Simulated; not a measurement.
# TiTe2 (P-3m1): Migdal–Eliashberg transition temperature, part 2 of 2

What Tc do the phonons of TiTe2 (P-3m1) give, and how does it depend on μ*? The cell shown first is a relaxed one, from steps not shown here.

DFT PBE, scalar-relativistic, plane waves, PAW.

So far, log mean phonon energy ħω_log (meV): step 2 (coupling and resistivity: q 3×3×1, k 6×6×3, scattering …) 14.1.

## 3. Coupling and resistivity: q 3×3×2, k 9×9×4, scattering 12×12×8

The next rung changes the q mesh, which sets the reach of the force constants and couplings; the k mesh of the density and its response; the phonon self-energy between the q points, now taken in.

Input file input.yaml:

```yaml
crystal:
  lattice:
    - [3.7801644719, 0.0, 0.0]
    - [-1.890082236, 3.2737184632, 0.0]
    - [0.0, 0.0, 6.7699666256]
  atoms:
    - { symbol: Ti, position: [0.0, 0.0, 0.0] }
    - { symbol: Te, position: [0.6666666667, 0.3333333333, 0.2542644436] }
    - { symbol: Te, position: [0.3333333333, 0.6666666667, 0.7457355564] }
kpoints:
  mp_grid: { grid: [9, 9, 4] }
hamiltonian:
  xc: pbe
scf:
  occupations: { method: methfessel_paxton, width: 0.2 }
output:
  eigenvalues: true
phonons:
  method: dfpt
  qmesh: [3, 3, 2]
  temperatures: { t_max: 1000, t_step: 50 }
  qpath:
    path:
      - [[0.0, 0.0, 0.0], [0.5, 0.0, 0.0], [0.33333333, 0.33333333, 0.0], [0.0, 0.0, 0.0], [0.0, 0.0, 0.5], [0.5, 0.0, 0.5], [0.33333333, 0.33333333, 0.5], [0.0, 0.0, 0.5]]
      - [[0.5, 0.0, 0.5], [0.5, 0.0, 0.0]]
      - [[0.33333333, 0.33333333, 0.5], [0.33333333, 0.33333333, 0.0]]
    npoints: 10
  electrical_resistivity:
    mesh: [12, 12, 8]
    temperatures: [20.0, 50.0, 77.0, 100.0, 150.0, 200.0, 300.0, 400.0, 600.0, 800.0]
  superconductivity: { mesh: [12, 12, 8] }
```

Started as:

```bash
dft run input.yaml --threads 4 --pin off --max-ram 10240MiB --backend cpu --events-out ev --progress --plain --runs-dir out
```

Numbers of over 12 decimals in the logs are rounded to 6 here.

Output:

```text
Warning: phonons: the dynamical matrix that this run interpolates holds no multipole term above the dipole-dipole one, and a site of this crystal is no centre of inversion, so its interpolated transverse optical and acoustic branches and sound speeds can stay off near Gamma, and the density of states and the thermodynamics with them. What a run solves at a wave vector of phonons.qpoints, Gamma apart, where the deck admits one, is free of this, and under fd what a larger phonons.supercell samples
[...]
Crystal: 3 atoms, lattice volume = 83.780 Å³
Basis set: ecut = 420 eV, 1619 PW (Γ), exchange–correlation on 54×54×96 points (8 copies of the dense FFT grid, shifted against one another)
Bands: 27, of which v1, the nominal top of the filled ones, is band 22 counted from 1 (21 counted from 0)
Symmetry: 12 space group operations
k-points: 43 of 324
[...]
SCF iter   1: F=—  HF=-16461.690420 eV  |F-HF|=—  |Δ(HF+E_count)|=         —  Δρ=3.41e-3  dr2=1.82e-2  ethr=1.77e-3  ⟨swp⟩=5.3  Hψ=4933  notcnv=0
[...]
SCF iter  10: F=-16461.688516 eV  HF=-16461.688516 eV  |F-HF|=0.00e0  |Δ(HF+E_count)|=  7.28e-12  S|Δr|=    0.00e0  Δρ=2.82e-8  dr2=9.80e-13  ethr=1.00e-12  ⟨swp⟩=5.9  Hψ=4577  notcnv=0
SCF 1 converged in 10 iterations: F = -16461.688516 eV  dr2 = 9.80e-13
[...]
iter 1 solved again at ethr=2.87e-7 eV; its pass at ethr=3.10e-3 eV (dr2=1.26e-4 eV) is discarded
SCF iter   1: F=—  HF=-16461.688517 eV  |F-HF|=—  |Δ(HF+E_count)|=         —  Δρ=9.11e-7  dr2=1.42e-9  ethr=2.87e-7  ⟨swp⟩=3.1  Hψ=7728  notcnv=0
eigensolver tolerance schedule: the retry pair's looser diagonalisation over-reported the residual by 89082.21 of it (diagonalisation noise at an unbounded share of the residual, at the tolerance the schedule requests for it); recorded, not acted on — ethr = c·dr2/N_el stays at c = 1.0e-1
[...]
SCF iter   2: F=—  HF=-16461.688516 eV  |F-HF|=—  |Δ(HF+E_count)|=   7.65e-7  S|Δr|=    0.00e0  Δρ=1.41e-6  dr2=6.56e-9  ethr=3.22e-12  ⟨swp⟩=4.0  Hψ=3226  notcnv=0
[...]
SCF iter   7: F=-16461.688516 eV  HF=-16461.688516 eV  |F-HF|=0.00e0  |Δ(HF+E_count)|=  3.64e-12  S|Δr|=    0.00e0  Δρ=6.91e-8  dr2=7.73e-12  ethr=1.00e-12  ⟨swp⟩=2.0  Hψ=2651  notcnv=0
SCF 2 converged in 7 iterations: F = -16461.688516 eV  dr2 = 7.73e-12
[...]
NSCF: frozen V_eff on 43 k-points
[...]
SCF iter   1: F=—  HF=-16461.690420 eV  |F-HF|=—  |Δ(HF+E_count)|=         —  Δρ=3.41e-3  dr2=1.82e-2  ethr=1.77e-3  ⟨swp⟩=5.3  Hψ=4933  notcnv=0
[...]
SCF iter  10: F=-16461.688516 eV  HF=-16461.688516 eV  |F-HF|=0.00e0  |Δ(HF+E_count)|=  3.64e-12  S|Δr|=    0.00e0  Δρ=2.82e-8  dr2=1.04e-12  ethr=1.00e-12  ⟨swp⟩=2.0  Hψ=2235  notcnv=0
SCF 3 converged in 10 iterations: F = -16461.688516 eV  dr2 = 1.04e-12
[...]
SCF converged after 10 iterations
[...]
Free energy (F): -16461.688516 eV
[...]
Internal energy: -16461.686906 eV  (E = F + TS)
E sigma→0 (E₀):  -16461.688114 eV
Entropy (-TS):   -0.001610 eV (-0.537 meV/atom)
Fermi energy:    9.634148 eV
[...]
--- Band table (eV; the first three rows and the last of 43) ---
  k-point 0: bands = [... 18 lower, 8.0158, 9.7869, 9.9527, 10.0195, 10.0195, 10.6869, 10.6869, 12.7461, ... 1 higher]
  k-point 1: bands = [... 18 lower, 8.0370, 8.4570, 10.0162, 10.0162, 10.4358, 10.5818, 10.5818, 12.8903, ... 1 higher]
  k-point 2: bands = [... 18 lower, 8.0591, 8.0591, 10.0133, 10.0133, 10.4843, 10.4843, 10.5382, 13.0298, ... 1 higher]
  k-point 42: bands = [... 18 lower, 5.9114, 6.5886, 7.8516, 7.8516, 10.6147, 10.6347, 10.6347, 12.4484, ... 1 higher]
[...]
ASR residual: 2.038e-5 → 0.000e0 eV/Å²; symmetrization residual: 3.100e-7 eV/Å²
  ASR residual per site (eV/Å²): 2.04e-5 1.23e-5 1.23e-5
  Γ frequencies (cm⁻¹): 0.00 0.00 0.00 95.31 95.31 135.40 171.45 171.45 262.73
--- Phonons (arbitrary-q DFPT): 6 irreducible q on the 3×3×2 mesh ---
[...]
interpolated dispersion: 93 rows × 9 modes
[...]
--- Electrical resistivity: potentials and phonons of a 3×3×2 supercell ---
[...]
at the Fermi level of each mesh (of a tensor a third of its trace):
[...]
12×12×8                     0.7424              2.4705    0.3522    0.5027          12.875
          6×6×4                     0.7071              1.9399    0.3086    0.4113          13.545
  resistivity on the deck's mesh, µΩ·cm:
[...]
20.00     6.2449e-1              no     2.5685e-1     2.5685e-1      1.3598e0       9.4084e-1         6.6056e-1
     50.00      9.2990e0              no      5.0024e0      5.0024e0      1.7892e1        1.1598e1          8.9105e0
     77.00      2.2900e1              no      1.2940e1      1.2940e1      4.2819e1        2.6098e1          2.1537e1
    100.00      3.4935e1              no      2.0073e1      2.0073e1      6.4660e1        3.8496e1          3.2689e1
    150.00      5.8652e1              no      3.4813e1      3.4813e1      1.0633e2        6.2717e1          5.4547e1
    200.00      7.8820e1              no      4.8403e1      4.8403e1      1.3966e2        8.3478e1          7.2951e1
    300.00      1.1226e2              no      7.3006e1      7.3006e1      1.9076e2        1.1882e2          1.0310e2
    400.00      1.4046e2              no      9.5078e1      9.5078e1      2.3123e2        1.4959e2          1.2837e2
    600.00      1.8798e2              no      1.3350e2      1.3350e2      2.9693e2        2.0344e2          1.7099e2
    800.00      2.2774e2              no      1.6636e2      1.6636e2      3.5050e2        2.5050e2          2.0693e2
[...]
vibrations of 18 cells: unjudged by the run; compare a larger repeat
[...]
at the force constants' own smearing the fine mesh and the k-points of their solves give squared frequencies that differ by 9.9 % of the larger at the most, at (0, 0, -0.5)
--- Superconductivity: potentials and phonons of a 3×3×2 supercell ---
           mesh         λ    ħω_log (meV)  μ* declared at (meV)
        12×12×8    0.3522          12.875               15.729
          6×6×4    0.3086          13.545               16.174
  λ by the species' shares of the modes' patterns: Ti 0.1463, Te 0.2059
[...]
0.08      0.498         0.506         0.448         0.450         0.757         0.754          0.753
      0.10      0.278         0.282         0.242         0.241         0.483         0.479          0.480
      0.12      0.135         0.137         0.114         0.113         0.290         0.286          0.287
      0.13      0.088         0.089    none_found    none_found         0.219         0.215          0.216
      0.14      0.054         0.055    none_found    none_found         0.162         0.158          0.160
      0.16      0.016         0.016    none_found    none_found    none_found    none_found     none_found
      0.20      0.000         0.000    none_found    none_found    none_found    none_found     none_found
  none_found: no transition down to 0.1 K
[...]
not converged in the mesh (λ, the transition temperature): between neighbouring meshes, the two finest first, λ moves by 12.38 % and the anisotropic transition temperature over the full bandwidth at μ* = 0.13 by (not known); converged means that the two finest part by at most 2.00 % and 5.00 %
  vibrations of 18 cells: unjudged by the run; compare a larger repeat
[...]
```

Run time: 13 min. Hardware: 4 threads of Arm Neoverse V1, shared host; peak memory 4.8 GiB.

This step gave:

* zero point energy: 0.07140 eV/cell
* highest frequency, solved or plainly interpolated: 270.3 cm⁻¹
* Debye temperature (second moment): 263 K
* resistivity at 300 K: 112.3 μΩ cm, mean of the axes
* coupling constant λ: 0.3522
* log mean phonon energy ħω_log: 12.88 meV
* transport coupling constant λ_tr: 0.5707, 0.5707, 0.3667 (xx, yy, zz)
* Drude plasma energy: 2.895, 2.895, 1.245 eV (xx, yy, zz)
* resistivity times mean free path: 28.26, 28.26, 83.09 × 10⁻¹⁶ Ω m² (xx, yy, zz)
* second-moment phonon energy ħω₂: 15.73 meV

An empty cell: under 1 mK by a formula, or no transition down to the floor of the Eliashberg search. Transition temperatures:

```tsv
μ*	McMillan Tc (K)	Allen–Dynes Tc (K)	isotropic Fermi-surface Tc (K)	isotropic full bandwidth Tc (K)	anisotropic Fermi-surface Tc (K)	anisotropic full bandwidth Tc (K)	anisotropic narrow window Tc (K)
0.08	0.498	0.506	0.448	0.45	0.757	0.754	0.753
0.1	0.278	0.282	0.242	0.241	0.483	0.479	0.48
0.12	0.135	0.137	0.114	0.113	0.29	0.286	0.287
0.13	0.0879	0.0889	-	-	0.219	0.215	0.216
0.14	0.054	0.0546	-	-	0.162	0.158	0.16
0.16	0.0163	0.0164	-	-	-	-	-
0.2	-	-	-	-	-	-	-
```

The Eliashberg function α²F has structure finer than the step of the table below, so its rows give means over 2 meV, whole bins alone (the curve runs from 0.13 to 33.1 meV). Peaks (meV: height): α²F 9.7: 0.156, 11.3: 0.464, 14.2: 0.431, 18.8: 0.325, 24.3: 0.178, 30.0: 0.219; α²F tr 9.7: 0.196, 11.3: 0.775, 14.2: 0.613, 18.8: 0.439, 24.3: 0.240, 30.0: 0.306.

The Eliashberg function α²F by phonon energy; means over each step:

```tsv
phonon energy (meV)	α²F	α²F tr
2	0.00385	0.00357
4	0.0156	0.0192
6	0.0212	0.0318
8	0.0273	0.0339
10	0.0778	0.0949
12	0.232	0.356
14	0.222	0.333
16	0.0815	0.0996
18	0.142	0.198
20	0.148	0.207
22	0.0583	0.121
24	0.0716	0.115
26	0.0459	0.0632
28	0.00770	0.00744
30	0.115	0.156
32	0.0127	0.0182
```

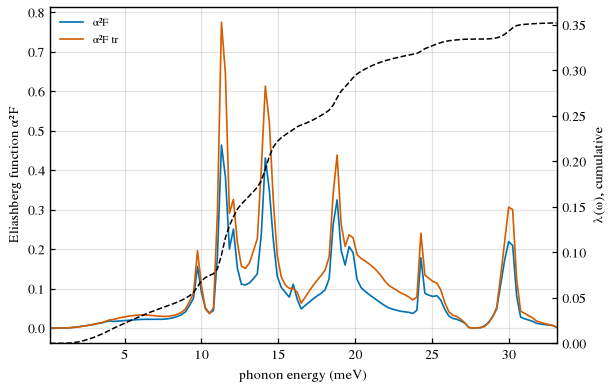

Eliashberg function α²F, plotted against phonon energy. The dashed line is the running λ.

The Eliashberg function α²F has structure finer than the step of the table below, so its rows give means over 2 meV, whole bins alone (the curve runs from 0.13 to 33.1 meV). Peaks (meV: height): α²F 9.7: 0.156, 11.3: 0.464, 14.2: 0.431, 18.8: 0.325, 24.3: 0.178, 30.0: 0.219; Ti 11.3: 0.334, 14.2: 0.0636, 18.8: 0.250, 24.3: 0.141, 30.0: 0.191; Te 9.7: 0.143, 12.1: 0.230, 14.2: 0.368, 18.8: 0.075.

Eliashberg function α²F against phonon energy; means over each step:

```tsv
phonon energy (meV)	α²F	Ti	Te
2	0.00385	6.3e-4	0.00322
4	0.0156	0.00287	0.0127
6	0.0212	0.00417	0.0170
8	0.0273	0.00484	0.0225
10	0.0778	0.0166	0.0613
12	0.232	0.0939	0.138
14	0.222	0.0373	0.184
16	0.0815	0.0205	0.0610
18	0.142	0.107	0.0350
20	0.148	0.104	0.0436
22	0.0583	0.0398	0.0185
24	0.0716	0.0550	0.0166
26	0.0459	0.0370	0.00895
28	0.00770	0.00661	0.00110
30	0.115	0.1000	0.0152
32	0.0127	0.0106	0.00201
```

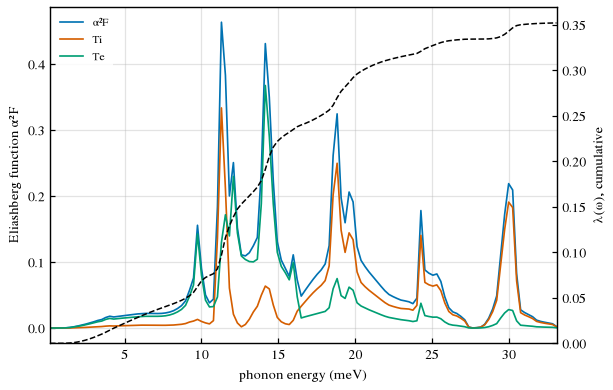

Eliashberg function α²F against phonon energy. The dashed line is the running λ.

Anisotropic full-bandwidth solution, weighted at the Fermi level. Gaps:

```tsv
mu*	T (K)	mean gap (meV)	5 % (meV)	95 % (meV)	mean Z
0.1	0.12	0.0613	0.043	0.0952	1.35
0.1	0.24	0.0574	0.0405	0.089	1.35
0.1	0.359	0.0456	0.0324	0.0704	1.35
0.1	0.431	0.0306	0.0218	0.0472	1.35
0.13	0.0537	0.0262	0.0173	0.043	1.35
0.13	0.107	0.0245	0.0162	0.04	1.35
0.13	0.161	0.0194	0.0129	0.0316	1.35
0.13	0.193	0.013	0.00865	0.0211	1.35
```

Share of the Fermi-level states against lambda of a state:

```tsv
lambda of a state	share of the Fermi-level states
0.177	4.0e-4
0.195	0
0.214	0.0067
0.232	0.0382
0.250	0.418
0.269	0.0506
0.287	0.0124
0.305	0.0032
0.324	1.0e-4
0.342	0.0017
0.360	0.0304
0.378	0.099
0.397	9.0e-4
0.415	0.0029
0.433	0.0299
0.452	0.0345
0.470	0.0764
0.488	0.0387
0.506	0.0159
0.525	0.0396
0.543	0.0617
0.561	0.0153
0.580	0.0216
0.598	0.0019
```

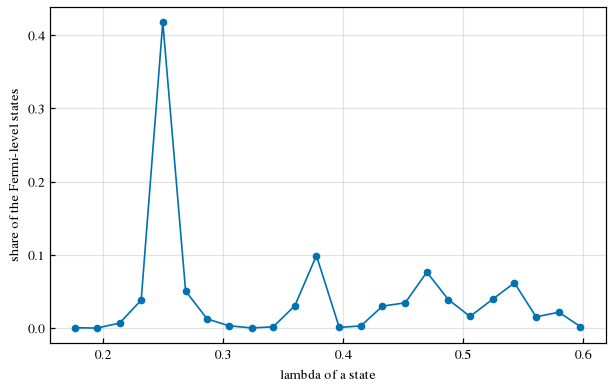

Share of the Fermi-level states against lambda of a state.

## 4. What came out

* meshes: q 3×3×2, k 9×9×4, scattering 12×12×8
* coupling constant λ: 0.352
* log mean phonon energy ħω_log: 12.9 meV
* Allen–Dynes Tc at μ* = 0.1: 0.282 K
* Allen–Dynes Tc at μ* = 0.13: 0.0889 K
* anisotropic Eliashberg Tc at μ* = 0.1: 0.479 K
* anisotropic Eliashberg Tc at μ* = 0.13: 0.215 K

What this shows: In the last run (PBE, q 3×3×2, k 9×9×4, scattering 12×12×8), with λ = 0.35 and ħω_log = 12.9 meV, Tc at μ* = 0.13 is 0.088 K by McMillan's formula, 0.089 K by Allen and Dynes's and 0.21 K by the anisotropic Eliashberg equations. Raising μ* from 0.10 to 0.16 lowers the Allen–Dynes value from 0.28 to 0.016 K. The mean gap at a quarter of Tc gives 2Δ/k_B Tc = 2.83, against 3.53 in weak-coupling theory. The gap spreads from 0.017 to 0.043 meV over nine tenths of the Fermi surface. By the run's own test λ is not converged in the fine mesh: it moves by 12 % between the two finest. The run's transport test calls it not converged in the mesh; ρ(300 K) moves by 53 % in the component that moves most. Over the runs, λ takes the values 0.308 and 0.352, in the order shown. The crystal may be a metal at this level alone.  μ* is a typed number, phonons are harmonic, and spin fluctuations are left out; at μ* = 0.13 McMillan's formula turns 1 % in λ into about 10 % in Tc.

[Logs are printed without paths, hosts, clocks, repeated set-up lines and the standing remarks that a program may print on its own settings, such as how far it seeks lower states.]

[Hosts, paths, dates, database ids (printed as entryN), source tags and the programs' standing remarks are cut or masked in the printed files.]
